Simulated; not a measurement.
## The complex V_Mg-F_O in MgO (Fm-3m) at charge −2

Wanted: the geometry of V_Mg-F_O at charge −2 in MgO (Fm-3m), and the states that it brings. We take a cell of 54 host atoms with 1 site emptied and F put on another atom's site.

Program: an electronic-structure code. Level of theory: plane-wave PAW DFT, r2SCAN; relaxation and single points of a defect supercell at fixed charge in a uniform background. Results are calculated unless marked as measured.

## (1) The structure

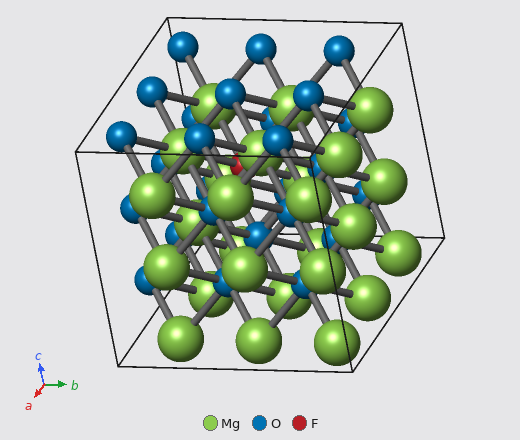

The starting structure, seen slightly off an axis (magnesium green, oxygen blue, fluorine red).

The cell holds 53 atoms: 26 Mg, 26 O and 1 F. Its edges and angles: a = 8.925 Å, b = 8.925 Å, c = 8.925 Å, α = 60.0°, β = 60.0°, γ = 60.0°. It derives from MgO (space group Fm-3m). Nearest the centre at fractional (0.583, 0.583, 0.417): F28 at 1.05 Å, Mg33 at 2.35 Å, Mg45 at 2.35 Å, O32 at 2.35 Å, Mg35 at 2.35 Å, Mg47 at 2.35 Å, O44 at 2.35 Å, O34 at 2.35 Å. The cell carries charge −2.

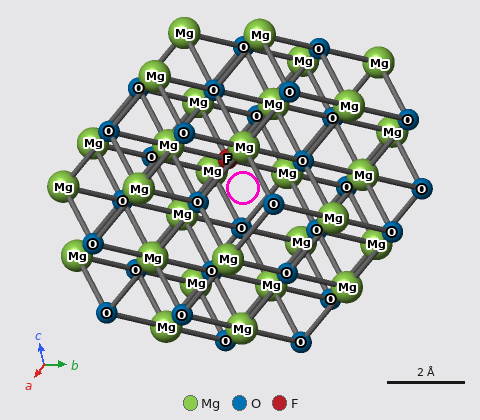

The atoms within 5 Å of the centre. A ring marks the centre wherever it is empty.

As a file:

```xyz
53
Lattice="0.0000 6.3112 6.3112 6.3112 0.0000 6.3112 6.3112 6.3112 0.0000" Properties=species:S:1:pos:R:3 pbc="T T T"
Mg    0.0000    0.0000    0.0000
O     2.1037    2.1037    2.1037
Mg    2.1037    2.1037    0.0000
O     4.2075    4.2075    2.1037
Mg    4.2075    4.2075    0.0000
O     6.3112    6.3112    2.1037
Mg    2.1037    0.0000    2.1037
O     4.2075    2.1037    4.2075
Mg    4.2075    2.1037    2.1037
O     6.3112    4.2075    4.2075
Mg    6.3112    4.2075    2.1037
O     8.4150    6.3112    4.2075
Mg    4.2075    0.0000    4.2075
O     6.3112    2.1037    6.3112
Mg    6.3112    2.1037    4.2075
O     8.4150    4.2075    6.3112
Mg    8.4150    4.2075    4.2075
O    10.5187    6.3112    6.3112
Mg    0.0000    2.1037    2.1037
O     2.1037    4.2075    4.2075
Mg    2.1037    4.2075    2.1037
O     4.2075    6.3112    4.2075
Mg    4.2075    6.3112    2.1037
O     6.3112    8.4150    4.2075
Mg    2.1037    2.1037    4.2075
O     4.2075    4.2075    6.3112
Mg    4.2075    4.2075    4.2075
F     6.3112    6.3112    6.3112
Mg    6.3112    6.3112    4.2075
O     8.4150    8.4150    6.3112
Mg    4.2075    2.1037    6.3112
O     6.3112    4.2075    8.4150
Mg    6.3112    4.2075    6.3112
O     8.4150    6.3112    8.4150
Mg    8.4150    6.3112    6.3112
O    10.5187    8.4150    8.4150
Mg    0.0000    4.2075    4.2075
O     2.1037    6.3112    6.3112
Mg    2.1037    6.3112    4.2075
O     4.2075    8.4150    6.3112
Mg    4.2075    8.4150    4.2075
O     6.3112   10.5187    6.3112
Mg    2.1037    4.2075    6.3112
O     4.2075    6.3112    8.4150
Mg    4.2075    6.3112    6.3112
O     6.3112    8.4150    8.4150
Mg    6.3112    8.4150    6.3112
O     8.4150   10.5187    8.4150
Mg    4.2075    4.2075    8.4150
O     6.3112    6.3112   10.5187
O     8.4150    8.4150   10.5187
Mg    8.4150    8.4150    8.4150
O    10.5187   10.5187   10.5187
```

Screening for the image-charge correction: ε∞ = 3.24, ε0 = 10.37, from a response run on this crystal (DFPT, PBEsol) at that run's own cell.

The cell's shortest repeat is 8.9 Å.

The total moment is held at 1 μB.

## (2) Relaxing the atoms, r2SCAN

Each atom starts 0.05 Å or so off its site in a random direction: a symmetric start keeps its symmetry, and would miss off-centre moves and Jahn–Teller distortions. Forces are taken at one point at (¼, ¼, ¼). The cell holds 2 electrons more than the neutral one, with a uniform background that keeps it neutral on the whole. The electron count is odd, so at least one spin is unpaired; this run locks the moment at 1 μB.

qm2_M1.relax/input.yaml

```yaml
crystal:
  lattice:
    - [0.0, 2.10374764, 2.10374764]
    - [2.10374764, 0.0, 2.10374764]
    - [2.10374764, 2.10374764, 0.0]
  atoms:
    - { symbol: Mg, position: [0.0, 0.0, 0.0] }
    - { symbol: O, position: [0.5, 0.5, 0.5] }
  supercell: [3, 3, 3]
  defects: [{ vacancy: 50 }, { substitution: { at: 27, symbol: F } }]
total_charge: -2
basis:
  ecutwfc: 500
  xc_grid: 2
hamiltonian:
  xc: r2scan
  pseudopotentials: { kind: paw, paw: { folder: soft_1 } }
kpoints:
  mp_grid: { grid: [1, 1, 1], shift: [0.25, 0.25, 0.25] }
magnetization:
  spin_polarized: true
  initial_magnetization: 1
  spin_locking: { lock_magnetization: hard }
scf:
  occupations: { method: fixed }
  max_iter: 100
output:
  forces: true
  charged_corrections:
    epsilon: 3.24
    static_epsilon: 10.37
    defect_position: [0.583333, 0.583333, 0.416667]
relax:
  f_tol: 0.02
  max_steps: 80
  random_displacement: { amplitude: 0.05, seed: 8873 }
checkpoint:
  write: "../qm2_M1.relax.run"
  compress: false
  write_wavefunctions: true
  write_every: 100000
```

Command:

```bash
$ dft run input.yaml --threads 8 --pin off --max-ram 15073MiB --backend cpu --events-out ev --progress --plain --runs-dir out
```

Numbers of over 12 decimals in the logs are rounded to 6 here.

What it wrote:

```text
[... repeated set-up lines and file paths are left out, and long positions are rounded to six places ...]
Warning: This run holds its total moment fixed (magnetization.spin_locking.lock_magnetization: hard) and mixes its density by anderson or broyden (scf.mixing.algorithm, typed or taken by auto). [...]
Engine: dft, aarch64-unknown-linux-gnu
Pseudopotentials: kind: paw
Pseudopotential: Mg, paw, valence charge 10, recommended cutoff 500 eV (meta_gga), soft_1/Mg.paw
Pseudopotential: O, paw, valence charge 6, recommended cutoff 500 eV (meta_gga), soft_1/O.paw
Pseudopotential: F, paw, valence charge 7, recommended cutoff 500 eV (meta_gga), soft_1/F.paw
Functional definition: r2SCAN
  parameter k0 = 0.174
  parameter k1 = 0.065
  parameter a1 = 4.9479
  exchange = r2scan_x(k0 = k0, k1 = k1, a1 = a1)
  correlation = r2scan_c
Crystal: 53 atoms, lattice volume = 502.776 Å³
Basis set: ecut = 500 eV, 12675 PW (Γ), exchange–correlation on 144×144×144 points (8 copies of the dense FFT grid, shifted against one another)
Bands: 266, of which v1, the nominal top of the filled ones, is band 213 counted from 1 (212 counted from 0)
Symmetry: 1 space group operations
k-points: 1
Non-local potential: Mg, projectors of the file, l = 0: 3, l = 1: 2, l = 2: 1
Non-local potential: O, projectors of the file, l = 0: 2, l = 1: 2, l = 2: 1
Non-local potential: F, projectors of the file, l = 0: 2, l = 1: 2, l = 2: 1
PAW form: soft (Blöchl's): semilocal exchange-correlation on the pseudo side does not see the compensation charge
PAW frozen core: Mg, regenerated for the run's functional (the file was generated under x = pbe(κ = 0.804, μ = 0.219515), c = pbe(β = 0.066725))
PAW frozen core: O, regenerated for the run's functional (the file was generated under x = pbe(κ = 0.804, μ = 0.219515), c = pbe(β = 0.066725))
PAW frozen core: F, regenerated for the run's functional (the file was generated under x = pbe(κ = 0.804, μ = 0.219515), c = pbe(β = 0.066725))
PAW one-centre angular grid: Mg, 302 points (default); XC on 224 Gauss nodes
PAW one-centre angular grid: O, 302 points (default); XC on 160 Gauss nodes
PAW one-centre angular grid: F, 302 points (default); XC on 160 Gauss nodes
Initial density: superposition of atomic densities (chi_scale 0.1, normalization cell, long waves kept (reshape's long-wave potential 0.48 eV rms))
Starting moments: Σ|m| = 1 μB on 53 of 53 sites
Initial wavefunctions: pseudopotential atomic-orbital guess
Functional: x = r2scan, c = r2scan; τ floored in thin density (d = 2e-4 eV/Å³)
SCF iter   1: F=—  HF=-65736.974847 eV  |F-HF|=—  |Δ(HF+E_count)|=         —  Δρ=5.20e-2 (↑4.92e-2 ↓5.20e-2)  dr2=4.59e1  dr2_τ=6.38e-1  dr2_m=2.26e-2  M=1.000 μB ∫|m|=1.001 μB  β_m=1.20  ethr=3.10e-3  ⟨swp⟩=5.0  Hψ=1570  notcnv=0  defer=98
preconditioner: auto → Resta (q_TF=auto, 2.653 Å⁻¹)  ε∞=3.1  [insulator: Δε(μ)=1.597 eV  Ē_g=17.028 eV  n_scr=168 (ndim 8)  ℏωp=24.4 eV  f_vac=0.002  ε∞_Penn≈3.1]
spin=Collinear: Resta preconditioning applied to the charge; magnetization (m = ρ↑ − ρ↓) channel mixes plain (no charge-response kernel on spin).
SCF iter   2: F=—  HF=-65736.627670 eV  |F-HF|=—  |Δ(HF+E_count)|=   3.47e-1  Δρ=2.59e-2 (↑2.59e-2 ↓2.53e-2)  dr2=1.17e1  dr2_τ=1.36e-1  dr2_m=1.64e-3  M=1.000 μB ∫|m|=1.039 μB  β_m=1.20  ethr=3.10e-3  ⟨swp⟩=2.0  Hψ=800  notcnv=0  defer=95  κ⁻¹=1.0e0(r=1)
SCF iter   3: F=—  HF=-65737.633687 eV  |F-HF|=—  |Δ(HF+E_count)|=    1.01e0  Δρ=1.60e-2 (↑1.57e-2 ↓1.60e-2)  dr2=4.40e0  dr2_τ=4.64e-2  dr2_m=8.21e-4  M=1.000 μB ∫|m|=1.042 μB  β_m=1.20  ethr=2.75e-3  ⟨swp⟩=3.0  Hψ=743  notcnv=0  defer=99  κ⁻¹=4.9e-2(r=2)
SCF iter   4: F=—  HF=-65739.064768 eV  |F-HF|=—  |Δ(HF+E_count)|=    1.43e0  Δρ=5.78e-3 (↑5.66e-3 ↓5.78e-3)  dr2=3.58e-1  dr2_τ=8.00e-3  dr2_m=1.21e-3  M=1.000 μB ∫|m|=1.041 μB  β_m=1.20  ethr=1.04e-3  ⟨swp⟩=3.5  Hψ=961  notcnv=0  defer=103  κ⁻¹=6.8e-3(r=3)
SCF iter   5: F=—  HF=-65739.116193 eV  |F-HF|=—  |Δ(HF+E_count)|=   5.14e-2  Δρ=2.76e-3 (↑2.76e-3 ↓2.63e-3)  dr2=9.05e-2  dr2_τ=1.49e-3  dr2_m=2.18e-4  M=1.000 μB ∫|m|=1.038 μB  β_m=1.20  ethr=8.41e-5  ⟨swp⟩=2.5  Hψ=728  notcnv=0  defer=103  κ⁻¹=1.4e-3(r=4)
SCF iter   6: F=—  HF=-65739.139425 eV  |F-HF|=—  |Δ(HF+E_count)|=   2.32e-2  Δρ=1.15e-3 (↑1.06e-3 ↓1.15e-3)  dr2=1.43e-2  dr2_τ=3.73e-4  dr2_m=2.25e-4  M=1.000 μB ∫|m|=1.035 μB  β_m=1.20  ethr=2.13e-5  ⟨swp⟩=3.0  Hψ=936  notcnv=0  defer=103  κ⁻¹=2.5e-4(r=5)
SCF iter   7: F=—  HF=-65739.142839 eV  |F-HF|=—  |Δ(HF+E_count)|=   3.41e-3  Δρ=4.84e-4 (↑4.84e-4 ↓4.82e-4)  dr2=2.10e-3  dr2_τ=7.42e-5  dr2_m=4.87e-5  M=1.000 μB ∫|m|=1.034 μB  β_m=1.20  ethr=3.37e-6  ⟨swp⟩=3.0  Hψ=745  notcnv=0  defer=103  κ⁻¹=1.0e-4(r=6)
SCF iter   8: F=—  HF=-65739.145675 eV  |F-HF|=—  |Δ(HF+E_count)|=   2.84e-3  Δρ=2.42e-4 (↑2.40e-4 ↓2.42e-4)  dr2=5.20e-4  dr2_τ=1.66e-5  dr2_m=2.00e-6  M=1.000 μB ∫|m|=1.034 μB  β_m=1.20  ethr=4.95e-7  ⟨swp⟩=3.0  Hψ=710  notcnv=0  defer=103  κ⁻¹=7.5e-6(r=7)
SCF iter   9: F=—  HF=-65739.146130 eV  |F-HF|=—  |Δ(HF+E_count)|=   4.55e-4  Δρ=8.30e-5 (↑8.30e-5 ↓8.27e-5)  dr2=7.65e-5  dr2_τ=2.10e-6  dr2_m=1.20e-6  M=1.000 μB ∫|m|=1.034 μB  β_m=1.20  ethr=1.22e-7  ⟨swp⟩=2.0  Hψ=870  notcnv=0  defer=103  κ⁻¹=2.8e-6(r=8)
SCF iter  10: F=—  HF=-65739.146195 eV  |F-HF|=—  |Δ(HF+E_count)|=   6.49e-5  Δρ=3.33e-5 (↑3.17e-5 ↓3.33e-5)  dr2=1.62e-5  dr2_τ=3.35e-7  dr2_m=4.58e-8  M=1.000 μB ∫|m|=1.034 μB  β_m=1.20  ethr=1.80e-8  ⟨swp⟩=2.0  Hψ=867  notcnv=0  defer=103  κ⁻¹=1.0e-6(r=8)
SCF iter  11: F=-65739.146202 eV  HF=-65739.146202 eV  |F-HF|=1.25e-7  |Δ(HF+E_count)|=   6.49e-6  Δρ=1.76e-5 (↑1.76e-5 ↓1.68e-5)  dr2=2.91e-6  dr2_τ=7.01e-8  dr2_m=1.65e-8  M=1.000 μB ∫|m|=1.034 μB  ethr=2.35e-9  ⟨swp⟩=4.0  Hψ=1449  notcnv=0
SCF 1 converged in 11 iterations: F = -65739.146202 eV  dr2 = 2.91e-6
  greatest PAW one-centre occupation: 1.000 electrons in one spin orbital (limit 2), on the Mg atom at site 40 (counted from 0), in its partial waves of l = 0
relax step   1: F+E_penalty+E_count = -65739.14620181 eV  Δ(F+E_penalty+E_count) = +0.000e0 eV  max|allowed force component| = 2.273e0 eV/Å  Δτ_max = 0.0000 Å  (11 SCF iters, dr2 threshold 1.00e-5 eV, accepted)
[... the SCF cycles and remarks between the steps are left out from here to the last step ...]
relax step   2: F+E_penalty+E_count = -65741.07837373 eV  Δ(F+E_penalty+E_count) = -1.932e0 eV  max|allowed force component| = 1.013e0 eV/Å  Δτ_max = 0.1408 Å  (7 SCF iters, dr2 threshold 1.00e-4 eV, accepted)
relax step   3: F+E_penalty+E_count = -65741.63812720 eV  Δ(F+E_penalty+E_count) = -5.598e-1 eV  max|allowed force component| = 8.790e-2 eV/Å  Δτ_max = 0.0939 Å  (8 SCF iters, dr2 threshold 6.42e-5 eV, accepted)
relax step   4: F+E_penalty+E_count = -65741.64122087 eV  Δ(F+E_penalty+E_count) = -3.094e-3 eV  max|allowed force component| = 3.418e-2 eV/Å  Δτ_max = 0.0121 Å  (8 SCF iters, dr2 threshold 4.83e-7 eV, accepted)
SCF iter   1: F=—  HF=-65741.640860 eV  |F-HF|=—  |Δ(HF+E_count)|=         —  Δρ=1.23e-4 (↑1.15e-4 ↓1.23e-4)  dr2=1.62e-4  dr2_τ=1.90e-4  dr2_m=4.70e-7  M=1.000 μB ∫|m|=1.024 μB  β_m=1.20  ethr=4.11e-7  ⟨swp⟩=4.5  Hψ=1020  notcnv=0  defer=103
SCF iter   2: F=—  HF=-65741.640940 eV  |F-HF|=—  |Δ(HF+E_count)|=   8.04e-5  Δρ=8.40e-5 (↑8.40e-5 ↓8.31e-5)  dr2=7.78e-5  dr2_τ=1.58e-6  dr2_m=2.18e-8  M=1.000 μB ∫|m|=1.024 μB  β_m=1.20  ethr=3.81e-8  ⟨swp⟩=2.0  Hψ=967  notcnv=0  defer=103  κ⁻¹=1.0e0(r=1)
SCF iter   3: F=—  HF=-65741.641526 eV  |F-HF|=—  |Δ(HF+E_count)|=   5.86e-4  Δρ=3.93e-5 (↑3.79e-5 ↓3.93e-5)  dr2=1.66e-5  dr2_τ=3.38e-7  dr2_m=2.99e-8  M=1.000 μB ∫|m|=1.024 μB  β_m=1.20  ethr=1.83e-8  ⟨swp⟩=2.0  Hψ=841  notcnv=0  defer=90  κ⁻¹=1.1e-1(r=2)
SCF iter   4: F=—  HF=-65741.641533 eV  |F-HF|=—  |Δ(HF+E_count)|=   7.24e-6  Δρ=8.81e-6 (↑8.32e-6 ↓8.81e-6)  dr2=7.53e-7  dr2_τ=9.47e-9  dr2_m=6.42e-9  M=1.000 μB ∫|m|=1.024 μB  β_m=1.20  ethr=3.91e-9  ⟨swp⟩=2.0  Hψ=865  notcnv=0  defer=90  κ⁻¹=2.1e-3(r=3)
SCF iter   5: F=—  HF=-65741.641534 eV  |F-HF|=—  |Δ(HF+E_count)|=   3.68e-7  Δρ=5.04e-6 (↑5.04e-6 ↓4.25e-6)  dr2=2.13e-7  dr2_τ=2.35e-9  dr2_m=4.62e-9  M=1.000 μB ∫|m|=1.024 μB  β_m=1.20  ethr=1.77e-10  ⟨swp⟩=2.0  Hψ=786  notcnv=0  defer=90  κ⁻¹=7.4e-4(r=4)
SCF iter   6: F=-65741.641534 eV  HF=-65741.641534 eV  |F-HF|=1.64e-8  |Δ(HF+E_count)|=   1.15e-7  Δρ=2.40e-6 (↑2.09e-6 ↓2.40e-6)  dr2=5.46e-8  dr2_τ=7.86e-10  dr2_m=4.10e-10  M=1.000 μB ∫|m|=1.024 μB  ethr=2.35e-11  ⟨swp⟩=3.0  Hψ=1377  notcnv=0
SCF 5 converged in 6 iterations: F = -65741.641534 eV  dr2 = 5.46e-8
relax step   5: F+E_penalty+E_count = -65741.64153375 eV  Δ(F+E_penalty+E_count) = -3.129e-4 eV  max|allowed force component| = 2.543e-3 eV/Å  Δτ_max = 0.0032 Å  (6 SCF iters, accepted)
NSCF: frozen V_eff on 1 k-points
the band table was solved once a step of the walk had ended and its energy, with any forces and stress, was formed, with the checks that follow a solve (2267 applications of the Hamiltonian). They found nothing against the state; [...]
iter 1 solved again at ethr=1.29e-11 eV; its pass at ethr=3.10e-3 eV (dr2=5.46e-8 eV) is discarded
SCF iter   1: F=—  HF=-65741.641534 eV  |F-HF|=—  |Δ(HF+E_count)|=         —  Δρ=2.40e-6 (↑2.09e-6 ↓2.40e-6)  dr2=5.47e-8  dr2_τ=7.85e-10  dr2_m=4.10e-10  M=1.000 μB ∫|m|=1.024 μB  β_m=1.20  ethr=1.29e-11  ⟨swp⟩=1.0  Hψ=1476  notcnv=0
SCF iter   2: F=-65741.641534 eV  HF=-65741.641534 eV  |F-HF|=1.17e-8  |Δ(HF+E_count)|=   1.04e-8  Δρ=1.64e-6 (↑1.64e-6 ↓1.57e-6)  dr2=2.89e-8  dr2_τ=4.09e-10  dr2_m=2.05e-11  M=1.000 μB ∫|m|=1.024 μB  ethr=1.29e-11  ⟨swp⟩=3.0  Hψ=1181  notcnv=0
SCF 6 converged in 2 iterations: F = -65741.641534 eV  dr2 = 2.89e-8
NSCF: frozen V_eff on 1 k-points
the band table was solved once a step of the walk had ended and its energy, with any forces and stress, was formed, with the checks that follow a solve (1602 applications of the Hamiltonian). They found nothing against the state; [...]
SCF converged after 2 iterations
Stability not checked: this state was not tested for a lower state beside it, because the mixer in use, unlike msr1, does not test its closes by its own steps (another_mixer; see scf.mixing.algorithm and scf.lower_state_search)
Magnetization: 1.0000 μB (213.0000 up, 212.0000 down)
Absolute magnetization: 1.0246 μB (∫|ρ↑−ρ↓|, with the PAW one-centre terms)
Spin contamination: 0.0002 ħ² per cell (⟨S²⟩ above its minimum at these occupations)
Per-site moments (μB) at R_I (Å): [(0.00317809, 0.818180), (0.00923084, 0.864774), (0.00625335, 0.864875), [... 50 left out ...]
Free energy (F): -65741.641534 eV
Harris-Foulkes:  -65741.641534 eV  (|F-HF|=1.17e-8)
Internal energy: -65741.641534 eV  (E = F + TS)
E sigma→0 (E₀):  -65741.641534 eV
Fermi energy:    13.290464 (↑ 13.290464, ↓ 7.521951) eV
--- Per-component energies (eV) ---
  E_band       = -8293.603352
  E_kinetic    = 6590.381013
  E_local      = -45695.154070  (includes V_loc(G=0)·N_el)
  E_nonlocal   = 6506.137987
  E_hartree    = 15325.646538
  E_xc         = -2662.299647
  E_vxc        = -3837.796404  (∫ρ·V_xc dr)
  E_paw        = -12406.823838  (= ΣΔE_a)
  E_vpaw       = -2754.745135  (= ΣTr[D̂ρ^β])
  E_aug_tail   = 0.007285  (compensation charges beyond the density's cutoff)
  E_vtau       = 246.274197  (kinetic-family band-sum trace: ∫τ·v_τ [+ j·A + Jᵃ·Aᵃ] dr)
  E_ewald      = -33397.993530
  E_core_change = -1.543271  (= ΣΔE_core)
  E_smearing   = -0.000000  (= −TS)
  E_closure    = 0.000000  (closes the sum)
  E_deformation_potential = -35.676491  (in the stress; not in F)
  Σ components = -65741.641534   (vs F -65741.641534, Δ=0.00e0)
--- Forces (eV/Å), atoms counted from 1 ---
  atom   1  Mg    -0.00015735    -0.00015046    -0.00095195
  atom   2  O     -0.00037214    -0.00011641    -0.00013301
  [... 25 atoms left out ...]
  atom  28  F     -0.00054797     0.00010029     0.00144072
  atom  29  Mg    -0.00026219    -0.00001608    -0.00229093
  [... 2 atoms left out ...]
  atom  32  O     -0.00086523    -0.00043341     0.00070637
  atom  33  Mg    -0.00049643     0.00068294    -0.00001695
  atom  34  O     -0.00113413     0.00132420     0.00147054
  atom  35  Mg    -0.00030244    -0.00036620    -0.00060244
  [... 8 atoms left out ...]
  atom  44  O      0.00038363    -0.00048814     0.00064580
  atom  45  Mg    -0.00010163    -0.00041512    -0.00000328
  atom  46  O      0.00060088    -0.00083049     0.00251555
  atom  47  Mg    -0.00070571     0.00002230    -0.00153982
  [... 6 atoms left out ...]
  max |Σ_I F_I| component: 1.88e-2 eV/Å
--- Charged-cell corrections in eV (Makov–Payne, q = -2.000 e, ε = 10.370) ---
  F (periodic)     = -65741.641534  (uncorrected; the corrections below are reported, never added to it)
  E_corr1          = +1.008752  (monopole, q²α_M/2εL)
  F Makov-Payne    = -65740.632782  (F + E_corr1; no measured alignment; for a localised charge, not one spread in a band: unchecked)
  no potential alignment in this run, which stands beside a crystal: run the host's input off dft write-host-input, and read the two finished runs by dft place-levels (neither reads a slab, a wire or a sheet, whose cell leaves a vacuum)
--- Band table (eV) ---
  k-point 0 ↑: bands = ["-67.9318", "-67.9146", "-67.9136", "-67.9125", [... 258 left out ...] "20.8617", "20.9350", "21.0130", "21.0367"]
  k-point 0 ↓: bands = ["-67.9261", "-67.9082", "-67.9073", "-67.9060", [... 258 left out ...] "20.9410", "21.0178", "21.0822", "21.1098"]
--- Relaxed structure (5 steps of the walk, 5 accepted, 0 SCFs on fresh bases) ---
  F+E_penalty+E_count = -65741.64153375 eV   max|allowed force component| = 2.543e-3 eV/Å
  atoms:
    - { symbol: Mg, position: [-6.690389621480267e-5, -0.000620, -0.000104] }
    - { symbol: O, position: [0.166882, 0.166346, 0.166088] }
    [... 25 atoms left out ...]
    - { symbol: F, position: [0.492699, 0.492171, 0.507136] }
    - { symbol: Mg, position: [0.328782, 0.328241, 0.670988] }
    [... 2 atoms left out ...]
    - { symbol: O, position: [0.489074, 0.841916, 0.157295] }
    - { symbol: Mg, position: [0.331881, 0.675620, 0.323632] }
    - { symbol: O, position: [0.489119, 0.842112, 0.510783] }
    - { symbol: Mg, position: [0.332004, 0.675678, 0.667846] }
    [... 8 atoms left out ...]
    - { symbol: O, position: [0.842452, 0.488540, 0.157289] }
    - { symbol: Mg, position: [0.676161, 0.331340, 0.323638] }
    - { symbol: O, position: [0.842626, 0.488589, 0.510793] }
    - { symbol: Mg, position: [0.676226, 0.331466, 0.667844] }
    [... 6 atoms left out ...]
```

Run time: 83 s. Hardware: 8 threads of Arm Neoverse V1, shared host; peak memory 2.5 GiB.

(Continued in part 2 of 2.)

[Logs are printed without paths, hosts, clocks, repeated set-up lines and the standing remarks that a program may print on its own settings, such as how far it seeks lower states.]

[Hosts, paths, dates, database ids (printed as entryN), source tags and the programs' standing remarks are cut or masked in the printed files.]

[A defect's name tells the site on which it was built; relaxed atoms can leave that site.]

[For some hosts the program warned that the k-mesh of the response run may be too coarse for force constants and the static dielectric constant; such warnings are not shown here.]
